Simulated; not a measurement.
## SiO₂: geometry relaxation

The run: geometry relaxation of SiO₂ (I4/mmm, 12 atoms in the cell). Method and program: DFT LDA, scalar-relativistic, plane waves, PAW, no spin polarisation.

The structure derives from a Materials Project entry. It belongs to a series of runs on one base structure; here: cell and atoms relaxed tightly for response.

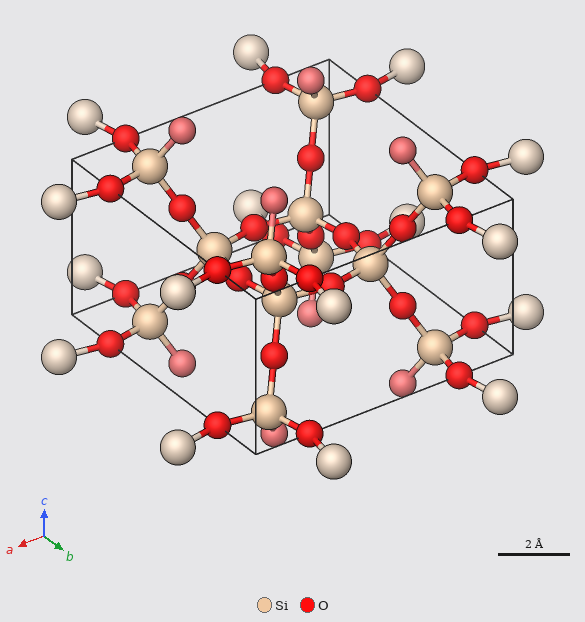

Fig. 1: The structure as given in the input (ball-and-stick view of the cell 2 times as large as that of the calculation, set on its symmetry axes, seen at an oblique angle; neighbours outside the cell are drawn fainter). An atom can appear more than once, as a periodic image. Near neighbours in the periodic cell (some may lie outside the picture): Si has 4 O at 1.60 Å; O has 2 Si at 1.60 Å.

Results in brief:

```json
{"quantity": "outcome", "value": "converged"}
{"quantity": "space group (tolerance 0.01 Å)", "value": "I4/mmm (139)"}
{"quantity": "electrons treated", "value": "64"}
{"quantity": "free energy", "value": "−6890.5727 eV"}
{"quantity": "Fermi energy", "value": "−0.279 eV"}
{"quantity": "gap on the k-point mesh", "value": "5.35 eV"}
{"quantity": "pressure", "value": "0.00 GPa"}
{"quantity": "final volume", "value": "207.02 Å³"}
{"quantity": "largest force (length of the vector) at the end", "value": "under 0.001 eV/Å"}
{"quantity": "final cell", "value": "a = 6.819 Å, b = 6.819 Å, c = 6.819 Å, α = 98.41°, β = 98.41°, γ = 135.04°"}
{"quantity": "hardware", "value": "4 threads of AMD EPYC (Zen 5), 32 GiB of memory available, shared host"}
{"quantity": "wall time", "value": "3.4 s (CPU time 13 s)"}
{"quantity": "peak memory", "value": "0.72 GiB"}
```

The input:
```yaml
crystal:
  lattice:
    - [-4.4553296935, 4.4553296935, 2.6073622149]
    - [4.4553296935, -4.4553296935, 2.6073622149]
    - [4.4553296935, 4.4553296935, -2.6073622149]
  atoms:
    - { symbol: Si, position: [0.1769371916, 0.1769371916, 0.3538743832] }
    - { symbol: Si, position: [0.8230628084, 0.1769371916, 0.0] }
    - { symbol: Si, position: [0.1769371916, 0.8230628084, 0.0] }
    - { symbol: Si, position: [0.8230628084, 0.8230628084, 0.6461256168] }
    - { symbol: O, position: [0.5, 0.5, 0.5] }
    - { symbol: O, position: [0.0, 0.5, 0.0] }
    - { symbol: O, position: [0.5, 0.0, 0.0] }
    - { symbol: O, position: [0.0, 0.0, 0.5] }
    - { symbol: O, position: [0.0, 0.2089418892, 0.2089418892] }
    - { symbol: O, position: [0.7910581108, 0.0, 0.7910581108] }
    - { symbol: O, position: [0.2089418892, 0.0, 0.2089418892] }
    - { symbol: O, position: [0.0, 0.7910581108, 0.7910581108] }
basis:
  ecutwfc: 420
kpoints:
  mp_grid: { grid: [6, 6, 6] }
hamiltonian:
  xc: lda
scf:
  occupations: { method: fixed }
output:
  forces: true
  stress: true
  eigenvalues: true
relax:
  adjacent_minimum: "off"
  f_tol: 0.001
  max_steps: 60
  cell: { stress_tol: 0.01 }
```

Launched with:
```bash
dft run input.yaml --threads 4 --pin off --max-ram 12288MiB --backend cpu --events-out ev --progress --plain --runs-dir out
```

Output:
```
Engine: dft, x86_64-unknown-linux-gnu
Pseudopotentials: kind: paw
Pseudopotential: Si, paw, valence charge 4, recommended cutoff 420 eV (normal), Si.paw
Pseudopotential: O, paw, valence charge 6, recommended cutoff 420 eV (normal), O.paw
Functional definition: SPW92
  exchange = slater_x
  correlation = pw_c
Crystal: 12 atoms, lattice volume = 207.024 Å³
Basis set: ecut = 420 eV, 4037 PW (Γ)
Bands: 44, of which v1, the nominal top of the filled ones, is band 32 counted from 1 (31 counted from 0)
Symmetry: 16 space group operations
Space group: I4/mmm (ITA 139), of the structure as read, at distance tolerance 5.9e-5 Å
k-points: 30 of 216
Non-local potential: Si, projectors of the file, l = 0: 2, l = 1: 2, l = 2: 2
Non-local potential: O, projectors of the file, l = 0: 2, l = 1: 2, l = 2: 1
PAW form: soft (Blöchl's): semilocal exchange-correlation on the pseudo side does not see the compensation charge
PAW frozen core: Si, regenerated for the run's functional, and the local potential with it (the file was generated under x = pbe(κ = 0.804, μ = 0.2195149727645171), c = pbe(β = 0.06672455060314922))
PAW frozen core: O, regenerated for the run's functional, and the local potential with it (the file was generated under x = pbe(κ = 0.804, μ = 0.2195149727645171), c = pbe(β = 0.06672455060314922))
PAW one-centre angular grid: Si, 110 points (default); XC on 64 Gauss nodes
PAW one-centre angular grid: O, 110 points (default); XC on 64 Gauss nodes
Initial density: superposition of atomic densities (neutral atoms: chi_scale 0, normalization atom), corrected by the library's trained network
Initial wavefunctions: pseudopotential atomic-orbital guess
Functional: x = slater, c = lda
SCF iter   1: F=—  HF=-6890.647694 eV  |F-HF|=—  |Δ(HF+E_count)|=         —  Δρ=1.18e-2  dr2=2.55e-1  ethr=1.77e-3  ⟨swp⟩=4.7  Hψ=5625  notcnv=0  defer=291
preconditioner: auto → Resta (q_TF=auto, 2.243 Å⁻¹)  ε∞=2.6  [insulator: Δε(μ)=5.146 eV  Ē_g=16.215 eV  n_scr=44 (ndim 8)  ℏωp=20.6 eV  f_vac=0.342  ε∞_Penn≈2.6]
SCF iter   2: F=—  HF=-6890.574831 eV  |F-HF|=—  |Δ(HF+E_count)|=   7.29e-2  Δρ=3.16e-3  dr2=6.28e-3  ethr=3.99e-4  ⟨swp⟩=2.3  Hψ=2358  notcnv=0  defer=291
SCF iter   3: F=—  HF=-6890.573112 eV  |F-HF|=—  |Δ(HF+E_count)|=   1.72e-3  Δρ=1.34e-3  dr2=1.92e-3  ethr=9.81e-6  ⟨swp⟩=2.1  Hψ=1859  notcnv=0  defer=299
SCF iter   4: F=—  HF=-6890.572704 eV  |F-HF|=—  |Δ(HF+E_count)|=   4.08e-4  Δρ=4.52e-4  dr2=2.48e-4  ethr=3.00e-6  ⟨swp⟩=2.0  Hψ=1240  notcnv=0  defer=298
SCF iter   5: F=—  HF=-6890.572679 eV  |F-HF|=—  |Δ(HF+E_count)|=   2.50e-5  Δρ=1.13e-4  dr2=2.04e-5  ethr=3.88e-7  ⟨swp⟩=3.0  Hψ=2032  notcnv=0  defer=285
SCF iter   6: F=—  HF=-6890.572691 eV  |F-HF|=—  |Δ(HF+E_count)|=   1.18e-5  Δρ=1.77e-5  dr2=7.07e-7  ethr=3.19e-8  ⟨swp⟩=2.0  Hψ=1851  notcnv=0  defer=221
SCF iter   7: F=-6890.572692 eV  HF=-6890.572692 eV  |F-HF|=1.67e-7  |Δ(HF+E_count)|=   9.64e-7  Δρ=3.94e-6  dr2=5.39e-8  ethr=1.56e-10  ⟨swp⟩=16.4  Hψ=8973  notcnv=0
SCF 1 converged in 7 iterations: F = -6890.572692 eV  dr2 = 5.39e-8
  greatest PAW one-centre occupation: 0.856 electrons in one spin orbital (limit 2), on the O atom at site 11 (counted from 0), in its partial waves of l = 0
relax step   1: F+E_penalty+E_count = -6890.57269186 eV  Δ(F+E_penalty+E_count) = +0.000e0 eV  max|allowed force component| = 6.444e-5 eV/Å  Δτ_max = 0.0000 Å  P = -0.002 GPa  Ω = 207.024 Å³  (7 SCF iters, dr2 threshold 1.00e-7 eV, accepted)
Initial density: handed on by an earlier stage of this run
Initial wavefunctions: pseudopotential atomic-orbital guess (no wavefunctions were taken with the density)
iter 1 solved again at ethr=3.64e-8 eV; its pass at ethr=3.10e-3 eV (dr2=2.33e-5 eV) is discarded
SCF iter   1: F=—  HF=-6890.572678 eV  |F-HF|=—  |Δ(HF+E_count)|=         —  Δρ=3.84e-6  dr2=5.40e-8  ethr=3.64e-8  ⟨swp⟩=3.9  Hψ=9236  notcnv=0  defer=298
preconditioner: auto → Resta (q_TF=auto, 2.243 Å⁻¹)  ε∞=2.6  [insulator: Δε(μ)=5.348 eV  Ē_g=16.353 eV  n_scr=44 (ndim 8)  ℏωp=20.6 eV  f_vac=0.335  ε∞_Penn≈2.6]
SCF iter   2: F=—  HF=-6890.572692 eV  |F-HF|=—  |Δ(HF+E_count)|=   1.41e-5  Δρ=2.32e-6  dr2=2.46e-8  ethr=8.45e-11  ⟨swp⟩=2.3  Hψ=2105  notcnv=0  defer=294
SCF iter   3: F=—  HF=-6890.572692 eV  |F-HF|=—  |Δ(HF+E_count)|=   8.26e-8  Δρ=1.78e-6  dr2=5.46e-9  ethr=3.84e-11  ⟨swp⟩=2.2  Hψ=1836  notcnv=0  defer=294
SCF iter   4: F=—  HF=-6890.572692 eV  |F-HF|=—  |Δ(HF+E_count)|=   4.02e-9  Δρ=3.53e-7  dr2=2.17e-10  ethr=8.53e-12  ⟨swp⟩=2.0  Hψ=1848  notcnv=0  defer=294
SCF iter   5: F=—  HF=-6890.572692 eV  |F-HF|=—  |Δ(HF+E_count)|=  2.06e-10  Δρ=1.32e-7  dr2=1.93e-11  ethr=1.00e-12  ⟨swp⟩=3.0  Hψ=2211  notcnv=0  defer=294
SCF iter   6: F=-6890.572692 eV  HF=-6890.572692 eV  |F-HF|=0.00e0  |Δ(HF+E_count)|=  2.73e-12  Δρ=5.47e-8  dr2=3.96e-12  ethr=1.00e-12  ⟨swp⟩=17.2  Hψ=9486  notcnv=0
SCF 2 converged in 6 iterations: F = -6890.572692 eV  dr2 = 3.96e-12
relax step   2: F+E_penalty+E_count = -6890.57269187 eV  Δ(F+E_penalty+E_count) = -9.783e-9 eV  max|allowed force component| = 5.417e-5 eV/Å  Δτ_max = 0.0000 Å  P = -0.002 GPa  Ω = 207.024 Å³  stress off target by 2.94e-3 GPa  SCF on the basis re-selected at this cell (its energy is not comparable with the rows above)  (6 SCF iters)
```

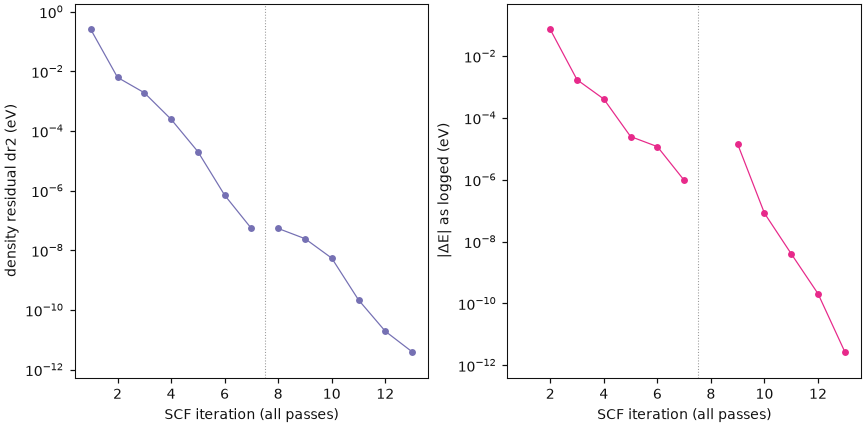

Fig. 2: Convergence of the self-consistent field: density residual dr2 and size of the energy change against the SCF iteration. The dotted lines part the SCF passes of the relaxation: geometry steps, rejected trials and re-solves on a re-selected basis. The passes take 7 and 6 iterations.

```
basis re-selected at this cell: Δ(F+E_penalty+E_count) = -9.783e-9 eV, ΔP = +0.000 GPa vs the last step (what re-selecting the basis moved, of the pressure what is left beyond the Pulay correction that the steps carried, after the strain that the cell walked since its last selection, with what the two solves' SCF thresholds leave and, on support functions, any second-order correction that the steps lacked; it is no measure of the basis error at this ecutwfc). This SCF's stress stands 2.94e-3 GPa from its target on what of the cell is left free (relax.cell.stress_tol is 1.00e-2 GPa) and its largest allowed force component is 5.42e-5 eV/Å (relax.f_tol is 1.00e-3 eV/Å): within both
SCF converged after 6 iterations
Free energy (F): -6890.572692 eV
Harris-Foulkes:  -6890.572692 eV  (|F-HF|=0.00e0)
Internal energy: -6890.572692 eV  (E = F + TS)
E sigma→0 (E₀):  -6890.572692 eV
Fermi energy:    -0.278616 eV
--- Per-component energies (eV) ---
  E_band       = -467.593435
  E_kinetic    = 1605.062931
  E_local      = -5488.808743  (includes V_loc(G=0)·N_el)
  E_nonlocal   = 502.605440
  E_hartree    = 2086.045096
  E_xc         = -802.261800
  E_vxc        = -938.768507  (∫ρ·V_xc dr)
  E_paw        = -3133.794946  (= ΣΔE_a)
  E_vpaw       = -319.796130  (= ΣTr[D̂ρ^β])
  E_aug_tail   = 0.021418  (compensation charges beyond the density's cutoff)
  E_ewald      = -1660.554782
  E_core_change = 1.112695  (= ΣΔE_core)
  E_smearing   = -0.000000  (= −TS)
  E_closure    = -0.000000  (closes the sum)
  Σ components = -6890.572692   (vs F -6890.572692, Δ=0.00e0)
--- Forces (eV/Å), atoms counted from 1 ---
  atom   1  Si    -0.00005417    -0.00005417     0.00000000
  atom   2  Si    -0.00005417     0.00005417     0.00000000
  atom   3  Si     0.00005417    -0.00005417     0.00000000
  atom   4  Si     0.00005417     0.00005417     0.00000000
  atom   5  O      0.00000000     0.00000000    -0.00000000
  atom   6  O      0.00000000    -0.00000000     0.00000000
  atom   7  O      0.00000000    -0.00000000     0.00000000
  atom   8  O      0.00000000     0.00000000     0.00000000
  atom   9  O     -0.00000911     0.00000000     0.00000000
  atom  10  O      0.00000000     0.00000911     0.00000000
  atom  11  O     -0.00000000    -0.00000911     0.00000000
  atom  12  O      0.00000911    -0.00000000     0.00000000
  max |Σ_I F_I| component: 5.42e-20 eV/Å
--- Stress (GPa, compression-positive) ---
       -0.002940      -0.000000       0.000000
       -0.000000      -0.002940      -0.000000
        0.000000      -0.000000      -0.000802
  P = ⅓ Tr σ = -0.0022 GPa (-0.022 kbar)
--- Band table (eV; the first three rows and the last of 30) ---
  k-point 0: bands = ["-19.5613", "-18.6582", "-18.1006", "-18.1006", "-17.4588", "-17.4253", "-17.4253", "-17.4167", "-9.3222", "-9.3222", "-7.7383", "-6.3466", "-6.1543", "-6.1543", "-5.8067", "-5.7752", "-3.6836", "-3.1106", "-3.1106", "-2.9617", "-2.4386", "-2.3801", "-2.3801", "-2.2905", "-2.2905", "-1.7160", "-1.6747", "-1.6747", "-1.1339", "-0.9692", "-0.2948", "-0.2817", "5.0686", "7.9629", "8.1826", "8.6247", "8.7563", "9.1344", "9.1344", "9.8604", "9.8624", "9.8624", "10.7155", "10.8310"]
  k-point 1: bands = ["-19.5252", "-18.7709", "-18.0983", "-18.0239", "-17.4514", "-17.4254", "-17.4253", "-17.4199", "-9.4227", "-9.3126", "-7.5836", "-6.3131", "-6.1947", "-6.1419", "-5.8456", "-5.8097", "-3.6750", "-3.0709", "-3.0698", "-2.9468", "-2.5003", "-2.4603", "-2.4248", "-2.3905", "-2.2367", "-1.7889", "-1.6983", "-1.5654", "-0.9804", "-0.9175", "-0.3562", "-0.3305", "5.2342", "7.8054", "8.1542", "8.6780", "8.6783", "9.1635", "9.2347", "9.6522", "9.7625", "9.9035", "10.6346", "10.7843"]
  k-point 2: bands = ["-19.4238", "-18.9820", "-18.0936", "-17.9165", "-17.4341", "-17.4263", "-17.4255", "-17.4253", "-9.5904", "-9.2931", "-7.2801", "-6.3020", "-6.2199", "-6.1059", "-5.9491", "-5.8898", "-3.6464", "-2.9754", "-2.9592", "-2.9072", "-2.6448", "-2.5759", "-2.5545", "-2.5426", "-2.1770", "-1.9156", "-1.7468", "-1.2699", "-0.7857", "-0.7610", "-0.5562", "-0.4292", "5.6889", "7.1886", "8.2293", "8.5537", "8.9491", "9.2870", "9.3392", "9.4099", "9.6077", "9.9875", "10.1517", "10.5212"]
  k-point 29: bands = ["-19.1222", "-19.1222", "-18.7043", "-17.4430", "-17.4383", "-17.4156", "-17.4156", "-17.4126", "-10.4009", "-8.2278", "-6.8893", "-6.8893", "-6.2974", "-6.0782", "-6.0782", "-5.7583", "-3.6825", "-3.3433", "-3.0255", "-2.8651", "-2.6966", "-2.6966", "-2.5905", "-2.1187", "-2.1187", "-1.8714", "-1.7565", "-1.3182", "-1.3182", "-0.4581", "-0.2786", "-0.2786", "7.1763", "7.3122", "7.3122", "7.6928", "8.2543", "8.2543", "8.8134", "9.4334", "9.4334", "9.9478", "10.2556", "11.0578"]
--- Relaxed structure (1 steps of the walk, 1 accepted, 1 SCFs on fresh bases) ---
  F+E_penalty+E_count = -6890.57269187 eV   max|allowed force component| = 5.417e-5 eV/Å   (the final SCF, on the basis selected at the relaxed cell)
  cell:  # Å, volume = 207.0242 Å³
    - [-4.4553296935, 4.4553296935, 2.6073622149]
    - [4.4553296935, -4.4553296935, 2.6073622149]
    - [4.4553296935, 4.4553296935, -2.6073622149]
  atoms:
    - { symbol: Si, position: [0.17693719159999996, 0.17693719159999996, 0.3538743831999999] }
    - { symbol: Si, position: [0.8230628084, 0.17693719160000004, 0.0] }
    - { symbol: Si, position: [0.17693719160000004, 0.8230628084, 0.0] }
    - { symbol: Si, position: [0.8230628084, 0.8230628084, 0.6461256168] }
    - { symbol: O, position: [0.5, 0.5, 0.5] }
    - { symbol: O, position: [0.0, 0.5, 0.0] }
    - { symbol: O, position: [0.5, 0.0, 0.0] }
    - { symbol: O, position: [0.0, 0.0, 0.5] }
    - { symbol: O, position: [0.0, 0.2089418892, 0.2089418892] }
    - { symbol: O, position: [0.7910581108, 0.0, 0.7910581108] }
    - { symbol: O, position: [0.2089418892, 0.0, 0.2089418892] }
    - { symbol: O, position: [0.0, 0.7910581108, 0.7910581108] }
```

Trajectory as extended XYZ (Å, eV, eV/Å), 2 frames, from step=1 to step=2:
```
12
Lattice="-4.4553 4.4553 2.6074 4.4553 -4.4553 2.6074 4.4553 4.4553 -2.6074" Properties=species:S:1:pos:R:3:forces:R:3 step=1 energy=-6890.57269 pressure_GPa=-0.00
Si    1.5766    1.5766    0.0000   -0.0001  -0.0001   0.0000
Si   -2.8787    2.8787    2.6074   -0.0001   0.0001   0.0000
Si    2.8787   -2.8787    2.6074    0.0001  -0.0001   0.0000
Si    2.8787    2.8787    2.6074    0.0001   0.0001   0.0000
O     2.2277    2.2277    1.3037    0.0000   0.0000   0.0000
O     2.2277   -2.2277    1.3037    0.0000   0.0000   0.0000
O    -2.2277    2.2277    1.3037    0.0000   0.0000   0.0000
O     2.2277    2.2277   -1.3037    0.0000   0.0000   0.0000
O     1.8618    0.0000    0.0000    0.0000   0.0000   0.0000
O     0.0000    7.0488    0.0000    0.0000   0.0000   0.0000
O     0.0000    1.8618    0.0000    0.0000   0.0000   0.0000
O     7.0488    0.0000    0.0000    0.0000   0.0000   0.0000
12
Lattice="-4.4553 4.4553 2.6074 4.4553 -4.4553 2.6074 4.4553 4.4553 -2.6074" Properties=species:S:1:pos:R:3:forces:R:3 step=2 energy=-6890.57269 pressure_GPa=-0.00
Si    1.5766    1.5766    0.0000   -0.0001  -0.0001   0.0000
Si   -2.8787    2.8787    2.6074   -0.0001   0.0001   0.0000
Si    2.8787   -2.8787    2.6074    0.0001  -0.0001   0.0000
Si    2.8787    2.8787    2.6074    0.0001   0.0001   0.0000
O     2.2277    2.2277    1.3037    0.0000   0.0000   0.0000
O     2.2277   -2.2277    1.3037    0.0000   0.0000   0.0000
O    -2.2277    2.2277    1.3037    0.0000   0.0000   0.0000
O     2.2277    2.2277   -1.3037    0.0000   0.0000   0.0000
O     1.8618    0.0000    0.0000    0.0000   0.0000   0.0000
O     0.0000    7.0488    0.0000    0.0000   0.0000   0.0000
O     0.0000    1.8618    0.0000    0.0000   0.0000   0.0000
O     7.0488    0.0000    0.0000    0.0000   0.0000   0.0000
```

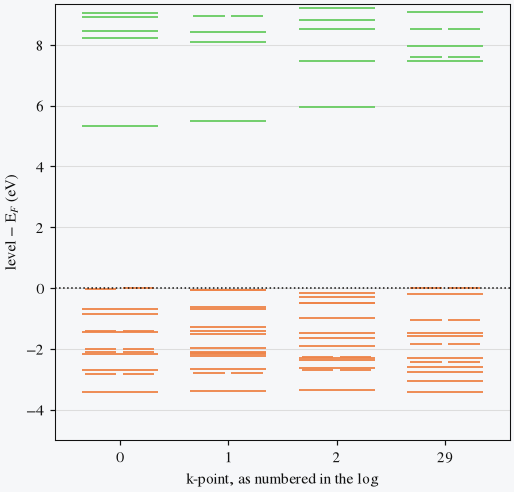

Fig. 3: Kohn–Sham levels near the Fermi level (dotted) at the few k-points that the log prints; levels within 0.02 eV of each other stand side by side. Among these points the highest filled and lowest empty levels are 5.35 eV apart, which is the gap on the mesh.
